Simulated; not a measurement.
**C₃H₉FSi: one molecule under many settings**

Aim: run C₃H₉FSi under a spread of inputs, and see what each costs and gives.

Computed with an electronic-structure code, Gaussian basis. Level: the settings change from run to run.

### Step 1. The geometry

An earlier PBE0-D4 in a triple-zeta def2 set relaxation fixed the geometry.

14 atoms, charge 0, spin multiplicity 1.

Atoms are counted from 1 here; the program's logs count them from 0.

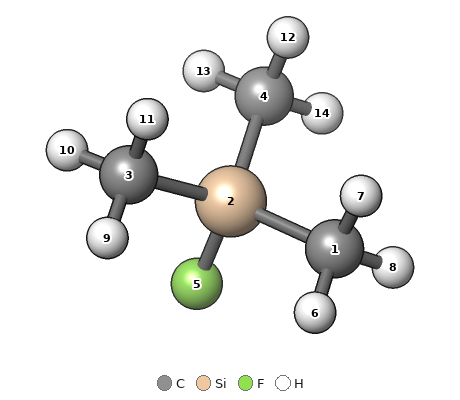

The structure; carbon grey, silicon light orange, fluorine green, hydrogen white; atoms are numbered from 1 in the order of the file.

### Step 2. SPW92/STO-3G

Set apart from the defaults: charge +1, multiplicity 2, atoms shaken by 0.03 Å, the search for lower states set to light.

File in.yaml:

```yaml
crystal:
  periodic: [false, false, false]
  atoms:
    - {symbol: C, position_ang: [-1.675288, 0.552923, 0.173599]}
    - {symbol: Si, position_ang: [0.144167, 0.316798, -0.240621]}
    - {symbol: C, position_ang: [1.148172, 0.395895, 1.268032]}
    - {symbol: C, position_ang: [0.415240, -1.167281, -1.284455]}
    - {symbol: F, position_ang: [0.561641, 1.555046, -1.184242]}
    - {symbol: H, position_ang: [-1.846784, 1.494490, 0.757324]}
    - {symbol: H, position_ang: [-2.044343, -0.264922, 0.804463]}
    - {symbol: H, position_ang: [-2.280256, 0.607897, -0.772603]}
    - {symbol: H, position_ang: [1.051749, 1.258800, 1.857936]}
    - {symbol: H, position_ang: [2.201871, 0.284737, 0.991156]}
    - {symbol: H, position_ang: [0.950649, -0.493943, 1.946992]}
    - {symbol: H, position_ang: [0.139782, -2.083058, -0.676310]}
    - {symbol: H, position_ang: [1.454683, -1.315781, -1.572566]}
    - {symbol: H, position_ang: [-0.156538, -1.171753, -2.145604]}
basis:
  gaussian: {orbitals: STO-3G}
total_charge: 1
magnetization: {spin_polarized: true, initial_magnetization: 1}
hamiltonian: {xc: {name: SPW92}}
scf: {lower_state_search: light}
```

On the command line:

```bash
dft run in.yaml --threads 4 --pin off --events-out ev --progress --plain --max-ram 10444MiB
```

Standard output:

```text
Functional definition: SPW92
  name "SPW92"
  cite "Dirac, Proc. Camb. Phil. Soc. 26, 376 (1930) doi:10.1017/S0305004100016108"
  cite "Slater, Phys. Rev. 81, 385 (1951) doi:10.1103/PhysRev.81.385"
  cite "Perdew & Wang, Phys. Rev. B 45, 13244 (1992) doi:10.1103/PhysRevB.45.13244"
  exchange = slater_x
  correlation = pw_c
504 factors; integrals over basis functions are off by at most 5.0e-5 eV
mean field evaluation 1: about -13592.6674 eV, gradient 2.1e1 eV
mean field evaluation 2: about -13585.8237 eV, gradient 3.8e1 eV
mean field evaluation 4: about -13593.8376 eV, gradient 1.3e1 eV
mean field evaluation 8: about -13595.0887 eV, gradient 5.6e0 eV
mean field evaluation 16: about -13595.3594 eV, gradient 3.3e-2 eV
mean field evaluation 32: about -13593.5278 eV, gradient 2.5e0 eV
mean field -13595.35953706 eV, -499.6202477213 hartree, gradient 1.2e-5 eV, S^2 0.750930; 6 other end points of the search recorded, 0 dependent functions left out
reference -13595.35956374 eV, -499.6202487018 hartree; 25, 24 occupied and 13, 14 virtual orbitals, 504 factors
Total energy: -13595.35956374 eV, -499.6202487018 hartree
```

Wall time 0.85 s (4 threads of AMD EPYC 7B13, shared host).

⟨S²⟩ 0.751.

### Step 3. r2SCAN50/6-31G

This run has unrestricted orbitals, high accuracy.

File in.yaml:

```yaml
crystal:
  periodic: [false, false, false]
  atoms:
    - {symbol: C, position_ang: [-1.684185, 0.556352, 0.162049]}
    - {symbol: Si, position_ang: [0.117796, 0.334474, -0.244088]}
    - {symbol: C, position_ang: [1.174329, 0.370788, 1.286838]}
    - {symbol: C, position_ang: [0.410017, -1.208698, -1.241357]}
    - {symbol: F, position_ang: [0.559495, 1.586890, -1.160084]}
    - {symbol: H, position_ang: [-1.852311, 1.488844, 0.706609]}
    - {symbol: H, position_ang: [-2.046180, -0.266289, 0.785179]}
    - {symbol: H, position_ang: [-2.291415, 0.581552, -0.746242]}
    - {symbol: H, position_ang: [1.031357, 1.301905, 1.840853]}
    - {symbol: H, position_ang: [2.234431, 0.287230, 1.034731]}
    - {symbol: H, position_ang: [0.921340, -0.458639, 1.953262]}
    - {symbol: H, position_ang: [0.129911, -2.098778, -0.670946]}
    - {symbol: H, position_ang: [1.463148, -1.304665, -1.517161]}
    - {symbol: H, position_ang: [-0.180435, -1.199966, -2.160943]}
basis:
  gaussian: {orbitals: 6-31G}
magnetization: {spin_polarized: true, initial_magnetization: 0}
hamiltonian: {xc: {name: r2SCAN50}}
accuracy: high
output: {forces: true}
```

The command is unchanged.

Standard output (excerpt; [...] marks lines left out):

```text
Functional definition: r2SCAN50
  name "r2SCAN50"
  cite "Bursch, Neugebauer, Ehlert & Grimme, J. Chem. Phys. 156, 134105 (2022) doi:10.1063/5.0086040"
  cite "Furness, Kaplan, Ning, Perdew & Sun, J. Phys. Chem. Lett. 11, 8208 (2020) doi:10.1021/acs.jpclett.0c02405"
  cite "Furness, Kaplan, Ning, Perdew & Sun, J. Phys. Chem. Lett. 11, 9248 (2020) doi:10.1021/acs.jpclett.0c03077"
  parent r2scan
[...]
1805 factors; integrals over basis functions are off by at most 3.6e-9 eV
[...]
mean field -13847.06918501 eV, -508.8704066686 hartree, gradient 4.2e-8 eV, S^2 0.000000; 0 other end points of the search recorded, 0 dependent functions left out
[...]
reference -13847.06918597 eV, -508.8704067038 hartree; 25, 25 occupied and 42, 42 virtual orbitals, 1805 factors
Total energy: -13847.06918597 eV, -508.8704067038 hartree
[...]
Atom 4 at     0.559495     1.586890    -1.160084 Å, force     0.790593     2.241790    -1.639618 eV/Å
Atom 5 at    -1.852311     1.488844     0.706609 Å, force     0.019305    -0.212369    -0.138449 eV/Å
Atom 6 at    -2.046180    -0.266289     0.785179 Å, force     0.078825     0.186155    -0.140043 eV/Å
Atom 7 at    -2.291415     0.581552    -0.746242 Å, force     0.127498     0.011304     0.219681 eV/Å
Atom 8 at     1.031357     1.301905     1.840853 Å, force     0.056216    -0.214823    -0.123759 eV/Å
Atom 9 at     2.234431     0.287230     1.034731 Å, force    -0.240444     0.035374     0.074838 eV/Å
Atom 10 at     0.921340    -0.458639     1.953262 Å, force     0.058841     0.187459    -0.148037 eV/Å
Atom 11 at     0.129911    -2.098778    -0.670946 Å, force     0.063611     0.198516    -0.130514 eV/Å
Atom 12 at     1.463148    -1.304665    -1.517161 Å, force    -0.250274     0.014458     0.042702 eV/Å
Atom 13 at    -0.180435    -1.199966    -2.160943 Å, force     0.155033    -0.011186     0.201188 eV/Å
Dipole moment:    -0.149992    -0.425370     0.311120 e Å
```

Run time: 7 s. Hardware: 4 threads of AMD EPYC 7B13, shared host; peak memory 0.6 GiB.

Largest force 2.888 eV/Å, dipole 2.63 D, ⟨S²⟩ 0.000.

### Step 4. PBE/cc-pVDZ

Set apart from the defaults: multiplicity 3, D4 dispersion.

in.yaml, as its differences from that of step 3:

```diff
@@ -18,6 +18,5 @@
 basis:
-  gaussian: {orbitals: 6-31G}
-magnetization: {spin_polarized: true, initial_magnetization: 0}
-hamiltonian: {xc: {name: r2SCAN50}}
-accuracy: high
+  gaussian: {orbitals: cc-pVDZ}
+magnetization: {spin_polarized: true, initial_magnetization: 2}
+hamiltonian: {xc: {name: PBE}, dispersion: d4}
 output: {forces: true}
```

Launched as before.

Standard output (excerpt; [...] marks lines left out):

```text
Functional definition: PBE
  name "PBE"
  cite "Perdew, Burke & Ernzerhof, Phys. Rev. Lett. 77, 3865 (1996) doi:10.1103/PhysRevLett.77.3865"
  parent pbe
[...]
1436 factors; their error is unknown
[...]
mean field -13835.44401927 eV, -508.4431897073 hartree, gradient 1.1e-5 eV, S^2 2.001683; 12 other end points of the search recorded, 0 dependent functions left out
[...]
reference -13835.44406336 eV, -508.4431913277 hartree; 26, 24 occupied and 93, 95 virtual orbitals, 1436 factors
Total energy: -13835.71921370 eV, -508.4533029163 hartree
Atom 0 at    -1.684185     0.556352     0.162049 Å, force    -2.246766     0.545900     0.338166 eV/Å
Atom 1 at     0.117796     0.334474    -0.244088 Å, force     1.987713    -0.806787    -0.097394 eV/Å
Atom 2 at     1.174329     0.370788     1.286838 Å, force    -0.468134     0.495473     0.728973 eV/Å
[...]
Atom 4 at     0.559495     1.586890    -1.160084 Å, force     1.018636     2.664078    -1.972267 eV/Å
Atom 5 at    -1.852311     1.488844     0.706609 Å, force     0.639458     0.602095     0.213646 eV/Å
Atom 6 at    -2.046180    -0.266289     0.785179 Å, force    -0.344004    -1.879577     1.278209 eV/Å
Atom 7 at    -2.291415     0.581552    -0.746242 Å, force     0.319964    -0.057957    -0.843517 eV/Å
Atom 8 at     1.031357     1.301905     1.840853 Å, force    -0.029607     0.380039     0.247784 eV/Å
Atom 9 at     2.234431     0.287230     1.034731 Å, force     0.478855     0.024819    -0.692657 eV/Å
Atom 10 at     0.921340    -0.458639     1.953262 Å, force    -0.497966    -1.080731     0.823060 eV/Å
Atom 11 at     0.129911    -2.098778    -0.670946 Å, force    -0.494573    -1.078709     0.828510 eV/Å
Atom 12 at     1.463148    -1.304665    -1.517161 Å, force     0.694191     0.474146     0.024186 eV/Å
Atom 13 at    -0.180435    -1.199966    -2.160943 Å, force    -0.224839    -0.021875    -0.395296 eV/Å
Dipole moment:    -0.060470    -0.126433     0.097237 e Å
```

Wall time 20 s (4 threads of AMD EPYC 7B13, shared host); peak memory 0.38 GiB.

Largest force 3.468 eV/Å, dipole 0.82 D, ⟨S²⟩ 2.002.

### Step 5. r2SCAN/def2-mTZVP

Set apart from the defaults: atoms shaken by 0.03 Å, density fitting with def2-universal-jkfit.

File in.yaml:

```yaml
crystal:
  periodic: [false, false, false]
  atoms:
    - {symbol: C, position_ang: [-1.636893, 0.521818, 0.166500]}
    - {symbol: Si, position_ang: [0.064693, 0.336507, -0.227338]}
    - {symbol: C, position_ang: [1.226823, 0.425226, 1.304153]}
    - {symbol: C, position_ang: [0.359565, -1.194816, -1.216519]}
    - {symbol: F, position_ang: [0.506123, 1.564252, -1.244942]}
    - {symbol: H, position_ang: [-1.855588, 1.474009, 0.716744]}
    - {symbol: H, position_ang: [-2.066931, -0.245731, 0.771561]}
    - {symbol: H, position_ang: [-2.302999, 0.605795, -0.736618]}
    - {symbol: H, position_ang: [1.021398, 1.368055, 1.818235]}
    - {symbol: H, position_ang: [2.218963, 0.289666, 1.052673]}
    - {symbol: H, position_ang: [0.931797, -0.464364, 1.934296]}
    - {symbol: H, position_ang: [0.135501, -2.133579, -0.659123]}
    - {symbol: H, position_ang: [1.485301, -1.289767, -1.540198]}
    - {symbol: H, position_ang: [-0.211496, -1.190198, -2.163174]}
basis:
  gaussian: {orbitals: def2-mTZVP, fitting: {mean_field: def2-universal-jkfit}}
hamiltonian: {xc: {name: r2SCAN}}
```

The command is unchanged.

Standard output:

```text
Functional definition: r2SCAN
  name "r2SCAN"
  cite "Furness, Kaplan, Ning, Perdew & Sun, J. Phys. Chem. Lett. 11, 8208 (2020) doi:10.1021/acs.jpclett.0c02405"
  cite "Furness, Kaplan, Ning, Perdew & Sun, J. Phys. Chem. Lett. 11, 9248 (2020) doi:10.1021/acs.jpclett.0c03077"
  parent r2scan
  parameter k0 = 0.174
  parameter k1 = 0.065
  parameter a1 = 4.9479
  exchange = r2scan_x(k0 = k0, k1 = k1, a1 = a1)
  correlation = r2scan_c
592 factors; integrals over basis functions are off by at most 1.6e0 eV
mean field evaluation 1: about -13834.8643 eV, gradient 9.3e1 eV
mean field evaluation 2: about -13825.0036 eV, gradient 1.1e2 eV
mean field evaluation 4: about -13852.9589 eV, gradient 6.3e0 eV
mean field evaluation 8: about -13853.0309 eV, gradient 9.9e-2 eV
mean field evaluation 16: about -13853.0309 eV, gradient 2.0e-5 eV
mean field -13853.03093669 eV, -509.0894970017 hartree, gradient 2.0e-5 eV, S^2 0.000000; 0 other end points of the search recorded, 0 dependent functions left out
reference -13853.03094991 eV, -509.0894974877 hartree; 25, 25 occupied and 100, 100 virtual orbitals, 592 factors
Total energy: -13853.03094991 eV, -509.0894974877 hartree
```

Run time: 1.7 s. Hardware: 4 threads of AMD EPYC 7B13, shared host.

### Step 6. PBE/def2-TZVPD

File in.yaml:

```yaml
crystal:
  periodic: [false, false, false]
  atoms:
    - {symbol: C, position_ang: [-1.684185, 0.556352, 0.162049]}
    - {symbol: Si, position_ang: [0.117796, 0.334474, -0.244088]}
    - {symbol: C, position_ang: [1.174329, 0.370788, 1.286838]}
    - {symbol: C, position_ang: [0.410017, -1.208698, -1.241357]}
    - {symbol: F, position_ang: [0.559495, 1.586890, -1.160084]}
    - {symbol: H, position_ang: [-1.852311, 1.488844, 0.706609]}
    - {symbol: H, position_ang: [-2.046180, -0.266289, 0.785179]}
    - {symbol: H, position_ang: [-2.291415, 0.581552, -0.746242]}
    - {symbol: H, position_ang: [1.031357, 1.301905, 1.840853]}
    - {symbol: H, position_ang: [2.234431, 0.287230, 1.034731]}
    - {symbol: H, position_ang: [0.921340, -0.458639, 1.953262]}
    - {symbol: H, position_ang: [0.129911, -2.098778, -0.670946]}
    - {symbol: H, position_ang: [1.463148, -1.304665, -1.517161]}
    - {symbol: H, position_ang: [-0.180435, -1.199966, -2.160943]}
basis:
  gaussian: {orbitals: def2-TZVPD}
hamiltonian: {xc: {name: PBE}}
output: {forces: true}
```

Launched as before.

Standard output (excerpt; [...] marks lines left out):

```text
Functional definition: PBE
  name "PBE"
  cite "Perdew, Burke & Ernzerhof, Phys. Rev. Lett. 77, 3865 (1996) doi:10.1103/PhysRevLett.77.3865"
  parent pbe
[...]
1453 factors; their error is unknown
[...]
mean field -13846.67236025 eV, -508.8558236275 hartree, gradient 2.4e-5 eV, S^2 0.000000; 0 other end points of the search recorded, 0 dependent functions left out
[...]
reference -13846.67241972 eV, -508.8558258130 hartree; 25, 25 occupied and 250, 250 virtual orbitals, 1453 factors
Total energy: -13846.67241972 eV, -508.8558258130 hartree
Atom 0 at    -1.684185     0.556352     0.162049 Å, force     0.017456    -0.001084    -0.004570 eV/Å
Atom 1 at     0.117796     0.334474    -0.244088 Å, force    -0.117234    -0.332564     0.243105 eV/Å
Atom 2 at     1.174329     0.370788     1.286838 Å, force    -0.009438     0.000701    -0.015212 eV/Å
[...]
Atom 4 at     0.559495     1.586890    -1.160084 Å, force     0.181725     0.515408    -0.376963 eV/Å
Atom 5 at    -1.852311     1.488844     0.706609 Å, force    -0.047177     0.199658     0.119425 eV/Å
Atom 6 at    -2.046180    -0.266289     0.785179 Å, force    -0.091502    -0.170659     0.134259 eV/Å
Atom 7 at    -2.291415     0.581552    -0.746242 Å, force    -0.140968     0.005896    -0.190888 eV/Å
Atom 8 at     1.031357     1.301905     1.840853 Å, force    -0.024488     0.198245     0.128270 eV/Å
Atom 9 at     2.234431     0.287230     1.034731 Å, force     0.232451    -0.018494    -0.044003 eV/Å
Atom 10 at     0.921340    -0.458639     1.953262 Å, force    -0.043946    -0.173616     0.153005 eV/Å
Atom 11 at     0.129911    -2.098778    -0.670946 Å, force    -0.056388    -0.200055     0.110960 eV/Å
Atom 12 at     1.463148    -1.304665    -1.517161 Å, force     0.226365    -0.030720    -0.064091 eV/Å
Atom 13 at    -0.180435    -1.199966    -2.160943 Å, force    -0.124605    -0.008285    -0.201891 eV/Å
Dipole moment:    -0.100632    -0.285372     0.208726 e Å
```

Run time: 2.9 s. Hardware: 4 threads of AMD EPYC 7B13, shared host; peak memory 0.4 GiB.

Largest force 0.664 eV/Å, dipole 1.77 D.

(Continued in part 2 of 2.)
